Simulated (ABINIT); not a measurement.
## GaN (F-43m): changed settings of a GW run in ABINIT

A base run on GaN (F-43m), then changed inputs.

Calculated with ABINIT 10.8.3; PBE and many-body steps on it, plane waves.

## Step 1: Starting point

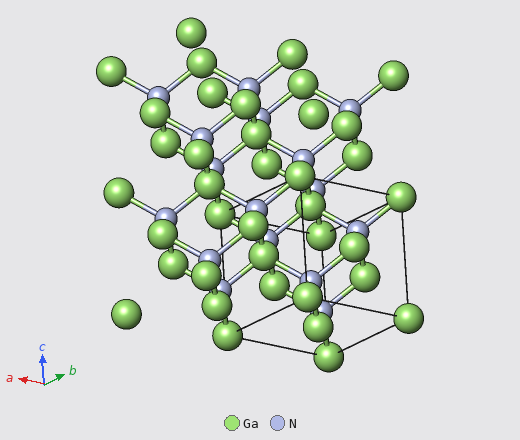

The cell as given, from a free direction (gallium green, nitrogen light blue). 2×1×2 cells are drawn. This picture shows the conventional cell, with its axes. Bonds to atoms that aren't drawn are left out. Some periodic images of atoms are drawn too.

The cell and positions are those that the Materials Project relaxed with its own functionals (PBE, PBE+U or r2SCAN), kept fixed. This is not the form that GaN usually takes at ambient conditions.

## Step 2: Screening, 6×6×6 mesh, 99 bands, screening to 217.7 eV

This step: ABINIT 10.8.3; RPA screening on PBE, plane waves, norm-conserving pseudopotentials.

The RPA dielectric matrix is built and inverted for each q.

run.abi reads:

```
acell 3*1.0 Angstrom
rprim 
  0.000000000000 2.253500607500 2.253500607500
  2.253500607500 0.000000000000 2.253500607500
  2.253500607500 2.253500607500 0.000000000000
ntypat 2
znucl 31 7
natom 2
typat 1 2
xred 
  0.000000000000 0.000000000000 0.000000000000
  0.750000000000 0.750000000000 0.750000000000
pp_dirpath "pseudos"
pseudos "Ga.upf, N.upf"
ecut 45
ngkpt 6 6 6
nshiftk 1
shiftk 0 0 0
kptopt 1
chksymbreak 0
istwfk *1
occopt 1
irdwfk 1
optdriver 3
nband 99
ecuteps 8
inclvkb 2
awtr 1
symchi 1
indata_prefix "in"
outdata_prefix "out"
tmpdata_prefix "tmp"
```

The run is started by

```sh
OMP_NUM_THREADS=1 mpirun -n 8 abinit run.abi > log
```

Log:

```text
.Version 10.8.3 of ABINIT. v10.8.2 released Aug 2026.

 Symmetries : space group F-4 3 m (#216); Bravais cF (face-center cubic)
[... echo of the input left out ...]
== DATASET  1 ==================================================================
-   mpi_nproc: 8, omp_nthreads: 1 (-1 if OMP is not activated)

--- !DatasetInfo
iteration_state: {dtset: 1, }
dimensions: {natom: 2, nkpt: 16, mband: 99, nsppol: 1, nspinor: 1, nspden: 1, mpw: 2252, }
cutoff_energies: {ecut:  45.0, pawecutdg:  -1.0, }
electrons: {nelect:   2.60000000E+01, charge:   0.00000000E+00, occopt:   1.00000000E+00, tsmear:   1.00000000E-02, }

 SCREENING: Calculation of the susceptibility and dielectric matrices

 Based on a program developped by R.W. Godby, V. Olevano, G. Onida, and L. Reining.
 Incorporated in ABINIT by V. Olevano, G.-M. Rignanese, and M. Torrent.
.Using double precision arithmetic ; gwpc =  8

[... cell and pseudopotentials left out ...]
--------------------------------------------------------------------------------

 ==== K-mesh for the wavefunctions ====
 Number of points in the irreducible wedge :    16
[... list of points left out ...]
 Together with 24 symmetry operations and time-reversal symmetry
 yields   216 points in the full Brillouin Zone.

 ==== Q-mesh for the screening function ====
 Number of points in the irreducible wedge :    16
[... list of points left out ...]
 Together with 24 symmetry operations and time-reversal symmetry
 yields   216 points in the full Brillouin Zone.

 setmesh: FFT mesh size selected  =    25x   25x   25
          total number of points  =        15625

 vcoul_init : cutoff-mode = AUXILIARY_FUNCTION
 q-points for optical limit:   1
     1)      0.000010    0.000020    0.000030

- screening: taking advantage of time-reversal symmetry
- Maximum band index for partially occupied states nbvw = 13
- Remaining bands to be divided among processors   nbcw = 86
- Number of bands treated by each node ~10

 Number of electrons calculated from density =   26.0000; Expected =   26.0000
 average of density, n =  0.168335
 r_s =    1.1235
 omega_plasma =   39.5770 [eV]

 calculating chi0 at frequencies [eV] :
  1    0.000000E+00    0.000000E+00
  2    0.000000E+00    3.957696E+01

--------------------------------------------------------------------------------
  q-point number  1        q = ( 0.000000, 0.000000, 0.000000) [r.l.u.]
--------------------------------------------------------------------------------
[... chi0 elements left out ...]
 For q-point:  0.000010 0.000020 0.000030
  dielectric constant =   6.4058
  dielectric constant without local fields =   6.8707

  Average fulfillment of the sum rule on Im[epsilon] for q-point    1 :     50.64  [%]
[... wings left out ...]
  q-point number  2        q = ( 0.166667, 0.000000, 0.000000) [r.l.u.]
--------------------------------------------------------------------------------
[... chi0 elements left out ...]
  Average fulfillment of the sum rule on Im[epsilon] for q-point    2 :     63.01  [%]

 [... 14 further q-points ...]
```

Elapsed: 39 s, on 8 MPI ranks of AMD EPYC 7R43, shared host; peak memory 1.6 GiB.

This step gave:

```
ε∞ with local fields, on this mesh, along the program's q direction : 6.406
the same without local fields                                       : 6.871
plasma frequency                                                    : 39.58 eV
plane waves in the screening matrix                                 : 169
```

Local fields lower ε∞ by 7 %.

## Step 3: Base

The self-energy is evaluated for the states that the input lists, and the levels follow from it, in one-shot runs by the linearised quasiparticle equation.

This step: G0W0 on PBE, plane waves, norm-conserving pseudopotentials.

Changes to run.abi since step 2:

```diff
@@ -23,8 +23,15 @@
 irdwfk 1
-optdriver 3
+optdriver 4
 nband 99
+gwcalctyp 0
+ecutsigx 45
+symsigma 1
+nkptgw 1
+kptgw 
+  0.0000000000 0.0000000000 0.0000000000
+bdgw 
+  11 17
 ecuteps 8
-inclvkb 2
-awtr 1
-symchi 1
+irdscr 1
+ppmodel 1
 indata_prefix "in"
```

Log:

```text
.Version 10.8.3 of ABINIT. v10.8.2 released Aug 2026.

 Symmetries : space group F-4 3 m (#216); Bravais cF (face-center cubic)
[... echo of the input left out ...]
== DATASET  1 ==================================================================
-   mpi_nproc: 8, omp_nthreads: 1 (-1 if OMP is not activated)

--- !DatasetInfo
iteration_state: {dtset: 1, }
dimensions: {natom: 2, nkpt: 16, mband: 99, nsppol: 1, nspinor: 1, nspden: 1, mpw: 2252, }
cutoff_energies: {ecut:  45.0, pawecutdg:  -1.0, }
electrons: {nelect:   2.60000000E+01, charge:   0.00000000E+00, occopt:   1.00000000E+00, tsmear:   1.00000000E-02, }

 SIGMA: Calculation of the GW corrections

 Based on a program developped by R.W. Godby, V. Olevano, G. Onida, and L. Reining.
 Incorporated in ABINIT by V. Olevano, G.-M. Rignanese, and M. Torrent.
.Using double precision arithmetic ; gwpc =  8

[... cell and pseudopotentials left out ...]
--------------------------------------------------------------------------------

 ==== K-mesh for the wavefunctions ====
 Number of points in the irreducible wedge :    16
[... list of points left out ...]
 Together with 24 symmetry operations and time-reversal symmetry
 yields   216 points in the full Brillouin Zone.

 ==== Q-mesh for screening function ====
 Number of points in the irreducible wedge :    16
[... list of points left out ...]
 Together with 24 symmetry operations and time-reversal symmetry
 yields   216 points in the full Brillouin Zone.

 vcoul_init : cutoff-mode = AUXILIARY_FUNCTION
 q-points for optical limit:   1
     1)      0.000010    0.000020    0.000030
 setmesh: FFT mesh size selected  =    40x   40x   40
          total number of points  =        64000

 Number of electrons calculated from density =   26.0000; Expected =   26.0000
 average of density, n =  0.168335
 r_s =    1.1235
 omega_plasma =   39.5770 [eV]

 === KS Band Gaps ===
  >>>> For spin  1
   Minimum direct gap =   1.7479 [eV], located at k-point      :   0.0000  0.0000  0.0000
   Fundamental gap    =   1.7479 [eV], Top of valence bands at :   0.0000  0.0000  0.0000
                                       Bottom of conduction at :   0.0000  0.0000  0.0000
 SIGMA fundamental parameters:
 PLASMON POLE MODEL  1
 number of plane-waves for SigmaX                 2229
 number of plane-waves for SigmaC and W            169
 number of plane-waves for wavefunctions          2229
 number of bands                                    99
 number of independent spin polarizations            1
 number of spinorial components                      1
 number of k-points in IBZ                          16
 number of q-points in IBZ                          16
 number of symmetry operations                      24
 number of k-points in BZ                          216
 number of q-points in BZ                          216
 number of frequencies for dSigma/dE                 9
 frequency step for dSigma/dE [eV]                0.25
 number of omega for Sigma on real axis              0
 max omega for Sigma on real axis  [eV]           0.00
 zcut for avoiding poles [eV]                     0.10

 EPSILON^-1 parameters (SCR file):
 dimension of the eps^-1 matrix on file            169
 dimension of the eps^-1 matrix used               169
 number of plane-waves for wavefunctions          2229
 number of bands                                    99
 number of q-points in IBZ                          16
 number of frequencies                               2
 number of real frequencies                          1
 number of imag frequencies                          1

 matrix elements of self-energy operator (all in [eV])

 Perturbative Calculation

--- !SelfEnergy_ee
iteration_state: {dtset: 1, }
kpoint     : [   0.000,    0.000,    0.000, ]
spin       : 1
KS_gap     :    1.748
QP_gap     :    2.581
Delta_QP_KS:    0.833
data: !SigmaeeData |
     Band     E0 <VxcDFT>   SigX SigC(E0)      Z dSigC/dE  Sig(E)    E-E0       E
       11   6.863 -19.085 -22.547   2.844   0.795  -0.259 -19.576  -0.491   6.371
       12   6.863 -19.085 -22.547   2.844   0.795  -0.259 -19.576  -0.491   6.371
       13   6.863 -19.085 -22.547   2.844   0.795  -0.259 -19.576  -0.491   6.371
       14   8.611 -14.162 -10.109  -3.638   0.823  -0.215 -13.821   0.342   8.952
       15  17.222 -13.047  -7.024  -5.131   0.841  -0.189 -12.297   0.750  17.972
       16  17.222 -13.047  -7.024  -5.131   0.841  -0.189 -12.297   0.750  17.972
       17  17.222 -13.047  -7.024  -5.131   0.841  -0.189 -12.297   0.750  17.972

== END DATASET(S) ==============================================================
================================================================================

 -outvars: echo values of variables after computation  --------
           etotal      0.0000000000E+00
            nband          99
             nkpt          16
          spgroup         216
 [... the other variables as echoed above ...]

 Calculation completed.
```

Elapsed: 5.6 s, on 8 MPI ranks; peak memory 0.95 GiB.

Numbers from this step:

```
G0W0 gap on the points computed              : 2.581 eV
starting gap on the mesh                     : 1.748 eV
k of the valence top                         : 0, 0, 0
k of the conduction bottom                   : 0, 0, 0
Z at the valence top                         : 0.795
Z at the conduction bottom                   : 0.823
least direct G0W0 gap on the computed points : 2.581 eV
```

The gap on the mesh goes from 1.75 eV to 2.58 eV, a correction of +0.83 eV.

## Step 4: Scissors in G

Changes to run.abi since step 3:

```diff
@@ -36,2 +36,3 @@
 ppmodel 1
+mbpt_sciss 0.5 eV
 indata_prefix "in"
```

Log:

```text
.Version 10.8.3 of ABINIT. v10.8.2 released Aug 2026.

 Symmetries : space group F-4 3 m (#216); Bravais cF (face-center cubic)
[... echo of the input left out ...]
== DATASET  1 ==================================================================
-   mpi_nproc: 8, omp_nthreads: 1 (-1 if OMP is not activated)

--- !DatasetInfo
iteration_state: {dtset: 1, }
dimensions: {natom: 2, nkpt: 16, mband: 99, nsppol: 1, nspinor: 1, nspden: 1, mpw: 2252, }
cutoff_energies: {ecut:  45.0, pawecutdg:  -1.0, }
electrons: {nelect:   2.60000000E+01, charge:   0.00000000E+00, occopt:   1.00000000E+00, tsmear:   1.00000000E-02, }

 SIGMA: Calculation of the GW corrections

 Based on a program developped by R.W. Godby, V. Olevano, G. Onida, and L. Reining.
 Incorporated in ABINIT by V. Olevano, G.-M. Rignanese, and M. Torrent.
.Using double precision arithmetic ; gwpc =  8

[... cell and pseudopotentials left out ...]
--------------------------------------------------------------------------------

 ==== K-mesh for the wavefunctions ====
 Number of points in the irreducible wedge :    16
[... list of points left out ...]
 Together with 24 symmetry operations and time-reversal symmetry
 yields   216 points in the full Brillouin Zone.

 ==== Q-mesh for screening function ====
 Number of points in the irreducible wedge :    16
[... list of points left out ...]
 Together with 24 symmetry operations and time-reversal symmetry
 yields   216 points in the full Brillouin Zone.

 vcoul_init : cutoff-mode = AUXILIARY_FUNCTION
 q-points for optical limit:   1
     1)      0.000010    0.000020    0.000030
 setmesh: FFT mesh size selected  =    40x   40x   40
          total number of points  =        64000

 Number of electrons calculated from density =   26.0000; Expected =   26.0000
[...]
number of frequencies for dSigma/dE                 9
 frequency step for dSigma/dE [eV]                0.25
 number of omega for Sigma on real axis              0
 max omega for Sigma on real axis  [eV]           0.00
 zcut for avoiding poles [eV]                     0.10
 scissor energy [eV]                              0.50

 EPSILON^-1 parameters (SCR file):
 dimension of the eps^-1 matrix on file            169
 dimension of the eps^-1 matrix used               169
 number of plane-waves for wavefunctions          2229
 number of bands                                    99
 number of q-points in IBZ                          16
 number of frequencies                               2
 number of real frequencies                          1
 number of imag frequencies                          1

 matrix elements of self-energy operator (all in [eV])

 Perturbative Calculation

--- !SelfEnergy_ee
iteration_state: {dtset: 1, }
kpoint     : [   0.000,    0.000,    0.000, ]
spin       : 1
KS_gap     :    1.748
QP_gap     :    2.625
Delta_QP_KS:    0.877
data: !SigmaeeData |
     Band     E0 <VxcDFT>   SigX SigC(E0)      Z dSigC/dE  Sig(E)    E-E0       E
       11   6.863 -19.085 -22.547   2.874   0.795  -0.257 -19.553  -0.468   6.395
       12   6.863 -19.085 -22.547   2.874   0.795  -0.257 -19.553  -0.468   6.395
       13   6.863 -19.085 -22.547   2.874   0.795  -0.257 -19.553  -0.468   6.395
       14   8.611 -14.162 -10.109  -3.664   0.824  -0.214 -13.754   0.409   9.019
       15  17.222 -13.047  -7.024  -5.139   0.842  -0.188 -12.225   0.822  18.044
       16  17.222 -13.047  -7.024  -5.139   0.842  -0.188 -12.225   0.822  18.044
       17  17.222 -13.047  -7.024  -5.139   0.842  -0.188 -12.225   0.822  18.044

== END DATASET(S) ==============================================================
================================================================================

 -outvars: echo values of variables after computation  --------
           etotal      0.0000000000E+00
            nband          99
             nkpt          16
          spgroup         216
 [... the other variables as echoed above ...]

 Calculation completed.
```

The job ended after 5.2 s (8 MPI ranks; peak memory 1.6 GiB; 39 s of CPU time).

Numbers from this step:

- G0W0 gap on the points computed: 2.624 eV
- starting gap on the mesh: 1.748 eV
- k of the valence top: 0, 0, 0
- k of the conduction bottom: 0, 0, 0
- Z at the valence top: 0.795
- Z at the conduction bottom: 0.824
- least direct G0W0 gap on the computed points: 2.624 eV

## Step 5: No symmetry in the self-energy

Changes to run.abi since step 4:

```diff
@@ -27,3 +27,3 @@
 ecutsigx 45
-symsigma 1
+symsigma 0
 nkptgw 1
@@ -36,3 +36,2 @@
 ppmodel 1
-mbpt_sciss 0.5 eV
 indata_prefix "in"
```

Log:

```text
.Version 10.8.3 of ABINIT. v10.8.2 released Aug 2026.

 Symmetries : space group F-4 3 m (#216); Bravais cF (face-center cubic)
[... echo of the input left out ...]
== DATASET  1 ==================================================================
-   mpi_nproc: 8, omp_nthreads: 1 (-1 if OMP is not activated)

--- !DatasetInfo
iteration_state: {dtset: 1, }
dimensions: {natom: 2, nkpt: 16, mband: 99, nsppol: 1, nspinor: 1, nspden: 1, mpw: 2252, }
cutoff_energies: {ecut:  45.0, pawecutdg:  -1.0, }
[...]
15  17.222 -13.047  -7.024  -5.131   0.841  -0.189 -12.297   0.750  17.972
       16  17.222 -13.047  -7.024  -5.131   0.841  -0.189 -12.297   0.750  17.972
       17  17.222 -13.047  -7.024  -5.131   0.841  -0.189 -12.297   0.750  17.971

== END DATASET(S) ==============================================================
================================================================================

 -outvars: echo values of variables after computation  --------
           etotal      0.0000000000E+00
            nband          99
             nkpt          16
          spgroup         216
 [... the other variables as echoed above ...]

 Calculation completed.
```

Elapsed: 33 s, on 8 MPI ranks; peak memory 1.6 GiB.

This step gave:

```
G0W0 gap on the points computed              : 2.581 eV
starting gap on the mesh                     : 1.748 eV
k of the valence top                         : 0, 0, 0
k of the conduction bottom                   : 0, 0, 0
least direct G0W0 gap on the computed points : 2.581 eV
```

Against G0W0 in ABINIT (6×6×6 mesh, 99 bands, screening to 217.7 eV, Godby-Needs plasmon pole), the gap moves by +0.000 eV.

[end of part 1 of 3]

[Paths, hosts, dates, memory and timing lines, banners, echoed tables and standing remarks are left out of the program output.]

[Logs are printed without paths, hosts, clocks, repeated set-up lines and the standing remarks that a program may print on its own settings, such as how far it seeks lower states.]

[Runs of the session that timed out or met a known fault of the program may be left out.]

[Hosts, paths, dates, database ids (printed as entryN), source tags and the programs' standing remarks are cut or masked in the printed files.]

[G0W0 gaps are taken among the corrected bands and points alone; a level outside them can change the order at an edge.]

[Where the unnamed code stands beside ABINIT at settings called matched, ABINIT's density can come from a denser mesh and the files from another edition; pairs whose starting gaps differed by over 0.03 eV were left out, so agreement reads better than it is.]
